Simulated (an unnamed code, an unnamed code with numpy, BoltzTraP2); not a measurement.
## Cs2Se: |S| of electrons against n = N_ionised, fitted and tested on a withheld row

System: Cs2Se, 2 Cs and 1 Se in the cell, space group R-3m. Cell as run: a = 5.744, b = 5.744, c = 5.744 Å, angles 60.0, 60.0, 60.0°, 3 atoms. From the study “Cs2Se: polar coupling, polarons and model mobilities”.

Method: DFT LDA, scalar-relativistic, plane waves, PAW (unnamed code). Settings shared by all rows: cutoff 420 eV. The relaxation-time mobilities include in-scattering, computed again from the inputs after a first pass without it. The continuum model cannot tell whether a carrier traps itself on a few atoms, as holes do in many halides and oxides. Two models stand side by side: the polaron model dresses the carrier and counts polar modes alone, while the relaxation-time model keeps the bare mass and adds acoustic and impurity scattering, so their mobilities need not agree. Hellwarth's formula also reads low where kT is well under the phonon energy, by about 3kT/2ħω. These are closed-form models on parabolic, isotropic bands, good for trends.

Parabolic valleys; elastic rates added, polar scattering with in-scattering (Rode's ladder).

Computed values, one withheld:

| n = N_ionised (cm⁻³) | \|S\| of electrons (μV/K) |
| --- | --- |
| 1.000e15 | 955 |
| 1.000e16 | 758 |
| 1.000e17 | ? |
| 1.000e18 | 375 |
| 1.000e19 | 188 |
| 1.000e20 | 58 |

Choose a law, fit it, and give the withheld |S| of electrons (n = N_ionised = 1.000e17 cm⁻³).

**Law.** For a non-degenerate semiconductor the Seebeck coefficient moves by (k/e) ln 10 = 198 μV/K for each decade of carriers, a straight line in log10 n. Only rows with |S| over 200 μV/K (a picked bound, near the onset of degeneracy) and past any maximum of |S| are used. In symbols, S = c0 + c1 log10 n, with |S| of electrons in μV/K.

**Fit.** Least squares on 3 rows: the means are 16.3333 for log10 n and 696 for the value; the sums about the means are Sxx = 4.66667 and Sxy = -901. So c1 = Sxy/Sxx = -193.07 and c0 = 696 − c1 × 16.3333 = 3849.5.

| n = N_ionised (cm⁻³) | log10 n | computed | fit | computed − fit |
| --- | --- | --- | --- | --- |
| 1.000e15 | 15 | 955 | 953.5 | 1.5 |
| 1.000e16 | 16 | 758 | 760.4 | -2.4 |
| 1.000e18 | 18 | 375 | 374.2 | 0.8 |

The slope is -193 μV/K a decade, 97 % of the non-degenerate 198.

**Prediction.** At n = N_ionised = 1.000e17 cm⁻³, log10 n = 17, so the law predicts 567.3 μV/K. The computed value is 564 μV/K, 3.3 below the prediction (0.6 % of it). The row lies between fitted rows, so this is an interpolation.

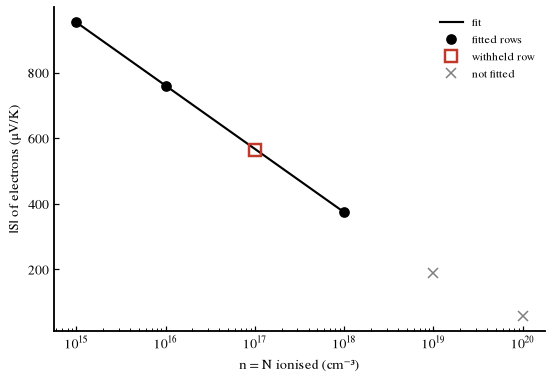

The rows, the fitted law and the withheld row.

Measured cost of this study's runs, whether or not they are used above (LDA, Cs2Se, 3 atoms), all on 2 threads of Arm Neoverse V1, shared host:

| program | run | k-mesh | cutoff | dense mesh | runs | wall time |
| --- | --- | --- | --- | --- | --- | --- |
| unnamed code | SCF | 6×6×6 | 420 eV | – | 3 | 2.6 to 43 s each |
| unnamed code | cell relaxation | 6×6×6 | 420 eV | – | 3 | 5.8 to 17 s each |
| unnamed code | SCF, dense-mesh levels and bands, from a saved state | 6×6×6 | 420 eV | 12×12×12 | 1 | 14 s |
| unnamed code | SCF and states at listed k-points, from a saved state | 6×6×6 | 420 eV | – | 1 | 11 s |
| BoltzTraP2 | BoltzTraP2 interpolation and integration | – | – | 12×12×12 | 1 | 4 s |
| unnamed code | relaxation of atoms and states at listed k-points | 6×6×6 | 420 eV | – | 6 | 6.1 to 21 s each |
| unnamed code | DFPT phonons | 6×6×6 | 420 eV | – | 1 | 1.8 min |

[Hosts, paths, dates, database ids (printed as entryN), source tags and the programs' standing remarks are cut or masked in the printed files.]
